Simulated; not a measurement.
# A sum rule for BeSe

BeSe in the cubic space group F4̄3m, a = 5.070 Å. The run used PBE, for independent particles, on a mesh of 12 × 12 × 12 k-points, with Gaussian lines of 0.25 eV full width.

By the Kramers–Kronig relation, ε₂ at all energies fixes ε₁ at zero, which with the ions held still is ε∞.

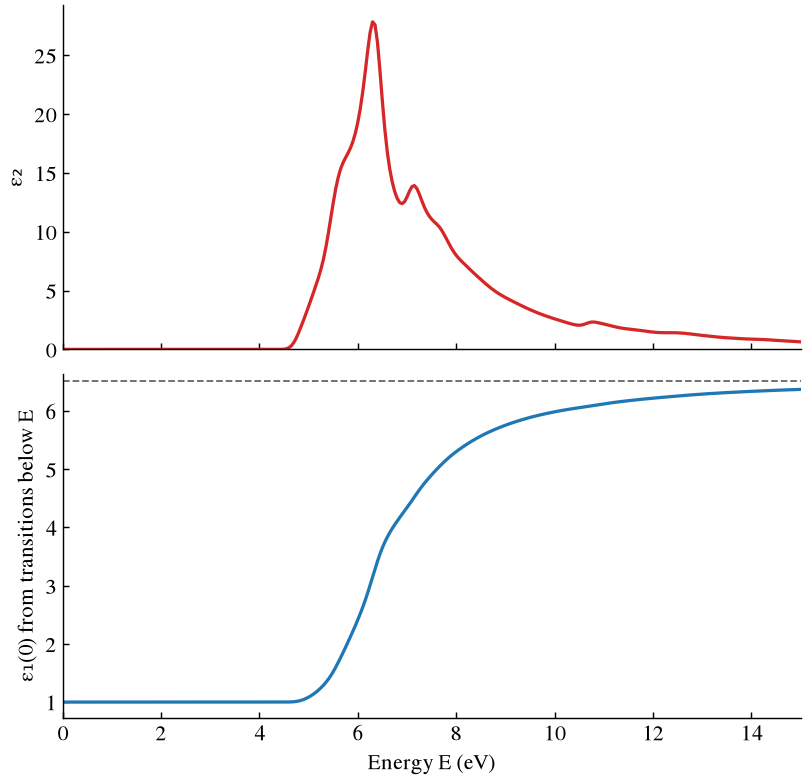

The lower curve adds up the transitions by ε₁(0) = 1 + (2/π) ∫ ε₂(E)/E dE, from zero to the energy on the axis. The dashed line marks where the run's own curve of ε₁ starts, 6.52. Half of what exceeds 1 is reached at 6.6 eV; transitions above 10 eV add 0.54. The integral ends at 6.37, so a small part comes from transitions beyond the plot. Weighted with E instead of 1/E, the same integral counts electrons: up to 15 eV it comes to 6.7 electrons for each BeSe.

Local fields, left out here, as a rule lower ε∞. The attraction between electron and hole is left out; it would move strength to lower energies. Since PBE tends to underestimate gaps, a measured ε∞ is probably lower.

Values given without a source come from calculations.

Measured cost: 4 s on 4 threads of Arm Neoverse V2, shared host (SCF and optical response, PBE, BeSe, 2 atoms, k-mesh 8×8×8, cutoff 420 eV, dense mesh 12×12×12).
